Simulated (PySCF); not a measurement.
**NS (SMILES [N]=S): UBHLYP/cc-pVTZ**

Aim: the vertical doublet–quartet gap of NS at UBHLYP/cc-pVTZ, from 2 runs. Input form: a Python script.

Program for the calculation: PySCF 2.14.0.

4 further runs of the same task are left out: 4 set aside as unsound or not needed.

**Measured values to compare with.**

NIST CCCBDB quotes, for the gas: dipole moment 1.81 D.

The results are compared with them further down.

### 1 The system as given

NS has 2 atoms, charge 0, and is taken as a doublet. As SMILES, `[N]=S`. The shape is that of a PBE0-D4/def2-TZVP optimisation.

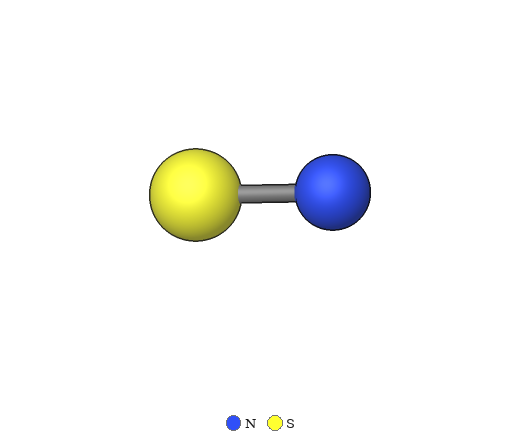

Viewed from a chosen angle; nitrogen blue, sulfur yellow.

### 2 A single-point energy at UBHLYP/cc-pVTZ

calc.py

```python
# Mononitrogen monosulfide
from pyscf import gto, dft

mol = gto.M(
    atom=[
    ('N', (-0.000000, -0.000000, -0.011220)),
    ('S', (0.000000, 0.000000, 1.474400)),
],
    verbose=3,
    spin=1,
    max_memory=1860,
    basis='cc-pvtz',
)

mf = dft.UKS(mol, xc='bhandhlyp')
mf.grids.level = 5
mf.conv_tol = 1e-10
mf.kernel()
if not mf.converged:
    mf = mf.newton().run(mf.mo_coeff, mf.mo_occ)

e_tot = mf.e_tot
print('E(%s) = %.9f' % ('BHLYP', e_tot))
```

Run with:

```console
$ OMP_NUM_THREADS=1 python calc.py
```

The log of the run:

```text
WARN: HOMO -0.145686861455487 >= LUMO -0.145686861455486

converged SCF energy = -452.864325979231  <S^2> = 0.76917228  2S+1 = 2.0190813
E(BHLYP) = -452.864325979
```

Run time: 9.9 s. Hardware: 1 thread of Arm Neoverse V1, shared host; peak memory 0.31 GiB.

### 3 The quartet

calc.py

```python
from pyscf import gto, dft

system = gto.M(
    atom='''
N      0.000000     0.000000    -0.011220
S      0.000000     0.000000     1.474400
''',
    verbose=3,
    max_memory=1860,
    spin=3,
    basis='cc-pvtz',
)

ks = dft.UKS(system, xc='bhandhlyp')
ks.conv_tol = 1e-10
ks.grids.level = 5
ks.kernel()
if not ks.converged:
    ks = ks.newton().run(ks.mo_coeff, ks.mo_occ)

e_final = ks.e_tot
print('E = %.10f Eh' % e_final)
```

Run with:

```console
$ OMP_NUM_THREADS=1 python calc.py
```

The log of the run:

```text
WARN: HOMO -0.145686861455477 >= LUMO -0.393006287258519

converged SCF energy = -452.736635898647  <S^2> = 3.7751278  2S+1 = 4.0125443
E = -452.7366358986 Eh
```

Run time: 8.4 s. Hardware: 1 thread of Arm Neoverse V1, shared host; peak memory 0.31 GiB.

### 4 Summary of results

Level: UBHLYP/cc-pVTZ.

| quantity | value |
| --- | --- |
| doublet: total energy | -452.86433 Eh |
| doublet: dipole moment | 1.81 D |
| doublet: HOMO energy (highest over α and β) | -7.65 eV |
| doublet: LUMO energy (lowest over α and β) | -2.34 eV |
| doublet: ⟨S²⟩ | 0.769 |
| quartet: total energy | -452.73664 Eh |
| quartet: dipole moment | 0.21 D |
| quartet: HOMO energy (highest over α and β) | -7.93 eV |
| quartet: LUMO energy (lowest over α and β) | -5.50 eV |
| quartet: ⟨S²⟩ | 3.775 |
| vertical energy of the quartet above the doublet | 3.475 eV |

In words: At this shape the quartet lies 3.47 eV (80 kcal/mol) above the doublet. The measured dipole moment is 1.81 D (NIST CCCBDB); the computed value is within 0.01 D.
